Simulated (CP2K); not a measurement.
# A workflow on C2H8N2 (ethylenediamine)

Aim: a structure relaxation (PM6), then the harmonic vibrations of C2H8N2 (ethylenediamine). 

Program for the calculation: CP2K 2026.2.

1 further run of the same task is left out (set aside as unsound or not needed).

**Experimental background.**

From CRC Handbook of Chemistry and Physics, for the gas at 298.15 K: heat of formation -4.3 kcal/mol.

The runs below are set against these values where they give the same quantity.

## Step 1: The system as given

C2H8N2 has 12 atoms, charge 0, and is taken as a singlet. SMILES: `NCCN`. The shape is that of a GFN2-xTB optimisation. This is one conformer, not always the lowest. The run starts from this shape.

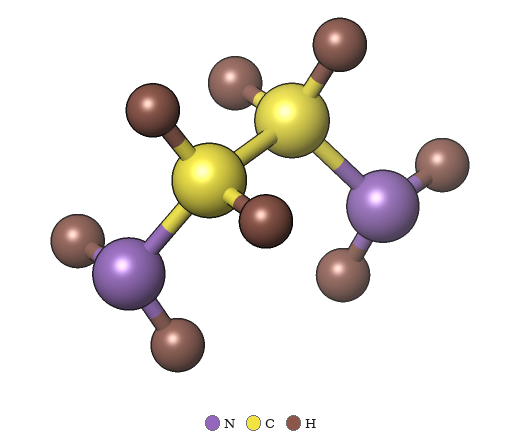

Viewed from a chosen angle; nitrogen purple, carbon yellow, hydrogen brown.

## Step 2: A geometry optimisation at PM6 (run 1)

The input, run.inp:

```
&GLOBAL
  PROJECT_NAME run
  RUN_TYPE GEO_OPT
  PRINT_LEVEL LOW
&END GLOBAL
&MOTION
  &GEO_OPT
    OPTIMIZER BFGS
    MAX_ITER 100
    MAX_FORCE 1.0E-04
    RMS_FORCE 6.7E-05
  &END GEO_OPT
  &PRINT
    &TRAJECTORY
      &EACH
        GEO_OPT 1
      &END EACH
    &END TRAJECTORY
    &FORCES ON
      &EACH
        GEO_OPT 1
      &END EACH
    &END FORCES
    &RESTART OFF
    &END RESTART
    &RESTART_HISTORY OFF
    &END RESTART_HISTORY
  &END PRINT
&END MOTION
&FORCE_EVAL
  METHOD QS
  &DFT
    &QS
      METHOD PM6
      EPS_DEFAULT 1.0E-10
      &SE
        &COULOMB
          CUTOFF [angstrom] 50
          RC_RANGE [angstrom] 0
        &END COULOMB
        &EXCHANGE
          CUTOFF [angstrom] 50
          RC_RANGE [angstrom] 0
        &END EXCHANGE
      &END SE
    &END QS
    &POISSON
      PERIODIC NONE
      POISSON_SOLVER ANALYTIC
    &END POISSON
    &SCF
      SCF_GUESS ATOMIC
      EPS_SCF 1.0E-07
      MAX_SCF 80
      &DIAGONALIZATION
        ALGORITHM STANDARD
      &END DIAGONALIZATION
      &MIXING
        METHOD DIRECT_P_MIXING
        ALPHA 0.4
      &END MIXING
    &END SCF
    &PRINT
      &MOMENTS
        PERIODIC F
        REFERENCE COM
        MAX_MOMENT 1
      &END MOMENTS
      &MULLIKEN OFF
      &END MULLIKEN
      &HIRSHFELD OFF
      &END HIRSHFELD
    &END PRINT
  &END DFT
  &SUBSYS
    &CELL
      ABC 15.2 15.9 14.7
      PERIODIC NONE
    &END CELL
    &COORD
      N      6.778810     9.256495     6.693230
      C      7.175410     8.629655     7.944610
      C      8.409370     7.736995     7.729520
      N      8.183100     6.540195     6.941720
      H      6.452800     8.557575     6.031880
      H      6.019190     9.910015     6.845790
      H      7.436850     9.426585     8.645130
      H      6.371370     8.024535     8.403110
      H      9.180810     8.323425     7.227590
      H      8.787750     7.422705     8.706260
      H      7.921800     6.788375     5.993740
      H      7.429860     5.989985     7.343060
    &END COORD
  &END SUBSYS
&END FORCE_EVAL
```

Run with:

```bash
$ OMP_NUM_THREADS=1 cp2k.psmp -i run.inp > run.out 2>&1
```

Output:

```text
CP2K| version string:                                       CP2K version 2026.2
[...]
 GLOBAL| Method name                                                        CP2K
[...]
 GLOBAL| Run type                                                        GEO_OPT
[...]
                             - Atoms:                                         12
[...]
                             - Spherical basis functions:                     24
[...]
 Number of electrons:                                                         26
[...]
     1 P_Mix/Diag. 0.40E+00    0.0     0.77712204       -18.4882763134 -1.85E+01
[...]
  *** SCF run converged in    18 steps ***
[...]
 ENERGY| Total FORCE_EVAL ( QS ) energy [hartree]            -26.201492764063403
[...]
 OPT| Step number                                                              0
[...]
 OPT| Total energy [hartree]                                      -26.2014927641
[...]
 OPT| Step number                                                             34
[...]
 OPT| Total energy [hartree]                                      -26.2051846570
[...]
 OPT| Step number                                                             35
[...]
 OPT| Total energy [hartree]                                      -26.2051847416
[...]
 ***                    GEOMETRY OPTIMIZATION COMPLETED                      ***
[...]
    14 DIIS/Diag.  0.38E-07    0.0     0.00000002       -26.2051847416 -1.42E-14
  *** SCF run converged in    14 steps ***
  Core-core repulsion energy [eV]:                           1852.77012912135092
  Core Hamiltonian energy [eV]:                             -1142.30409210302173
  Two-electron integral energy [eV]:                        -2847.09075611002527
  Electronic energy [eV]:                                   -2565.84947015803436
  Total energy [eV]:                                         -713.07934103668345
  Atomic reference energy [eV]:                               712.97783319488462
  Heat of formation [kcal/mol]:                                -2.34082662657852
[...]
 SE_DIPOLE| Moment [Debye]          2.88757981       0.00259365      -0.75177832
 SE_DIPOLE| Derivative [a.u.]       0.00000000       0.00000000       0.00000000
 ENERGY| Total FORCE_EVAL ( QS ) energy [hartree]            -26.205184741637993
[...]
```

Wall time 1.9 s (1 thread of Intel Xeon Platinum 8488C (Sapphire Rapids), shared host); peak memory 0.19 GiB.

The path in brief:

| step | energy from the first frame kept (eV) | largest force (eV/Å) |
| --- | --- | --- |
| 1 | 0.0000 | 0.4054 |
| 3 | -0.0093 | 0.0953 |
| 5 | -0.0106 | 0.0507 |
| 7 | -0.0120 | 0.0845 |
| 9 | -0.0127 | 0.0225 |
| 11 | -0.0133 | 0.0490 |
| 13 | -0.0137 | 0.0139 |
| 15 | -0.0138 | 0.0216 |
| 17 | -0.0140 | 0.0195 |
| 19 | -0.0143 | 0.0215 |
| 21 | -0.0148 | 0.0458 |
| 23 | -0.0152 | 0.0235 |
| 25 | -0.0152 | 0.0056 |
| 27 | -0.0153 | 0.0157 |
| 29 | -0.0154 | 0.0279 |
| 31 | -0.0155 | 0.0265 |
| 33 | -0.0156 | 0.0140 |
| 35 | -0.0156 | 0.0024 |
| 36 | -0.0156 | 0.0024 |

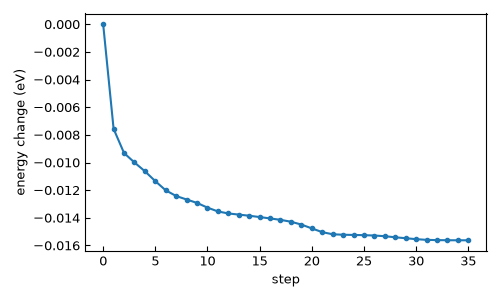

Energy along the run.

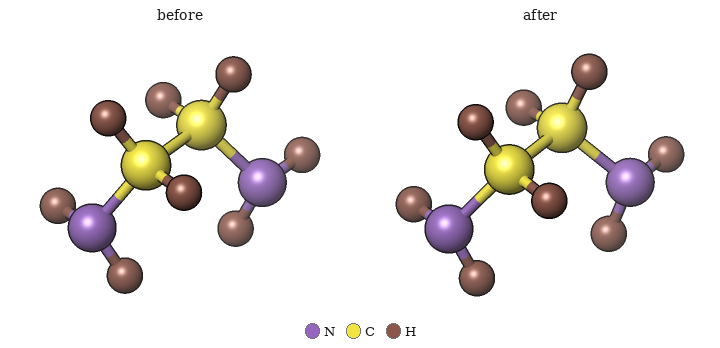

Before and after, at one scale.

After the run. Bond lengths: N1–C2 1.491 Å, C2–C3 1.545 Å, C3–N4 1.483 Å, N1–H5 1.014 Å, N1–H6 1.015 Å, C2–H7 1.114 Å, C2–H8 1.110 Å, C3–H9 1.116 Å, C3–H10 1.113 Å, N4–H11 1.015 Å, N4–H12 1.015 Å. Some angles: N1–C2–C3 110.1°, C2–C3–N4 115.5°, N1–C2–H7 107.4°, N1–C2–H8 113.6°, C3–C2–H7 108.8°, C3–C2–H8 110.4°, C2–N1–H5 110.9°, C2–N1–H6 110.4°, C2–C3–H9 109.5°, C2–C3–H10 109.2°.

## Step 3: The harmonic vibrations at PM6 (run 2)

The input, calc.inp:

```
&GLOBAL
  PROJECT calc
  RUN_TYPE VIBRATIONAL_ANALYSIS
  PRINT_LEVEL LOW
&END GLOBAL

! normal modes by finite differences
&VIBRATIONAL_ANALYSIS
  DX 0.01
  INTENSITIES T
  NPROC_REP 1
  &PRINT
    &PROGRAM_RUN_INFO ON
    &END PROGRAM_RUN_INFO
  &END PRINT
&END VIBRATIONAL_ANALYSIS

&FORCE_EVAL
  METHOD Quickstep
  &DFT
    &QS
      METHOD PM6
      EPS_DEFAULT 1.0E-10
      &SE
        &COULOMB
          CUTOFF [angstrom] 50
          RC_RANGE [angstrom] 0
        &END COULOMB
        &EXCHANGE
          CUTOFF [angstrom] 50
          RC_RANGE [angstrom] 0
        &END EXCHANGE
      &END SE
    &END QS
    ! cluster boundary conditions
    &POISSON
      PERIODIC NONE
      POISSON_SOLVER ANALYTIC
    &END POISSON
    ! self-consistent field
    &SCF
      SCF_GUESS ATOMIC
      EPS_SCF 1.0E-08
      MAX_SCF 80
      &DIAGONALIZATION
        ALGORITHM STANDARD
      &END DIAGONALIZATION
      &MIXING
        METHOD DIRECT_P_MIXING
        ALPHA 0.4
      &END MIXING
    &END SCF
    &PRINT
      &MOMENTS
        PERIODIC F
        REFERENCE COM
        MAX_MOMENT 1
      &END MOMENTS
      &MULLIKEN OFF
      &END MULLIKEN
      &HIRSHFELD OFF
      &END HIRSHFELD
    &END PRINT
  &END DFT
  ! structure
  &SUBSYS
    ! vacuum box
    &CELL
      ABC 15.2 16 14.8
      PERIODIC NONE
    &END CELL
    &COORD
      N      6.826021     9.430947     6.762854
      C      7.176724     8.665896     7.993974
      C      8.441367     7.813498     7.747304
      N      8.217426     6.529647     7.039150
      H      6.586126     8.802698     6.003440
      H      6.014132    10.017248     6.930556
      H      7.394924     9.407488     8.796560
      H      6.349331     8.030310     8.373928
      H      9.185868     8.409480     7.168224
      H      8.922758     7.582242     8.724016
      H      7.920645     6.689573     6.082210
      H      7.492740     5.982752     7.492054
    &END COORD
  &END SUBSYS
&END FORCE_EVAL
```

Run with:

```bash
$ OMP_NUM_THREADS=1 cp2k.psmp -i calc.inp > calc.out 2>&1
```

Output:

```text
CP2K| version string:                                       CP2K version 2026.2
[...]
 GLOBAL| Method name                                                        CP2K
[...]
 GLOBAL| Run type                                           VIBRATIONAL_ANALYSIS
[...]
                             - Atoms:                                         12
[...]
                             - Spherical basis functions:                     24
[...]
  Dipole moment [Debye]
    X=    0.00184528 Y=    0.00424479 Z=   -0.00847701     Total=     0.00965831
 VIB|
[...]
 VIB|Frequency (cm^-1)  7.1369808173E+01    1.4718947535E+02    2.3710141994E+02
 VIB|IR int (KM/Mole)   1.9507758487E+01    6.7305877151E+01    7.1300197578E+01
[...]
 VIB|Frequency (cm^-1)  2.7189990361E+03    2.7279315336E+03    2.8060780972E+03
 VIB|IR int (KM/Mole)   2.4463683572E+01    3.1723640512E+01    5.2092485096E+01
[...]
 VIB|Frequency (cm^-1)  2.8094318869E+03    2.8441020021E+03    2.8469002518E+03
 VIB|IR int (KM/Mole)   6.6857940044E+01    1.1288119460E+01    8.0630540162E+01
[...]
```

Run time: 3.3 s. Hardware: 1 thread of Intel Xeon Platinum 8488C (Sapphire Rapids), shared host; peak memory 0.19 GiB.

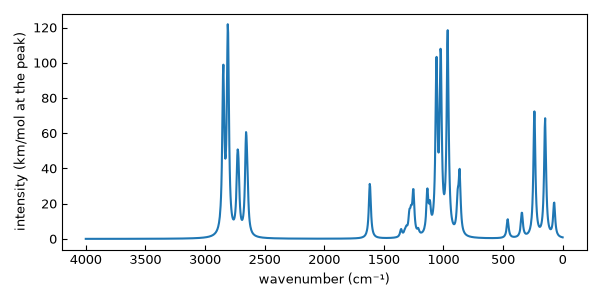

Harmonic infrared spectrum, unscaled, lines broadened by 10 cm⁻¹.

## Step 4: Summary of results

```
                               quantity          value
    run 1, PM6: total energy at the end   -26.20518 Eh
              run 1, PM6: dipole moment         2.98 D
          run 1, PM6: heat of formation  -2.3 kcal/mol
 run 2, PM6: lowest harmonic wavenumber        71 cm⁻¹
run 2, PM6: highest harmonic wavenumber      2847 cm⁻¹
          run 2, PM6: zero-point energy   262.3 kJ/mol
```

**Reading.** The optimisation (run 1, PM6) took 35 steps. The measured heat of formation at 298 K is -4.3 kcal/mol (CRC Handbook of Chemistry and Physics); the method is off by +2.0 kcal/mol. All 30 modes (run 2, PM6) are real, so the shape is a minimum at this level.
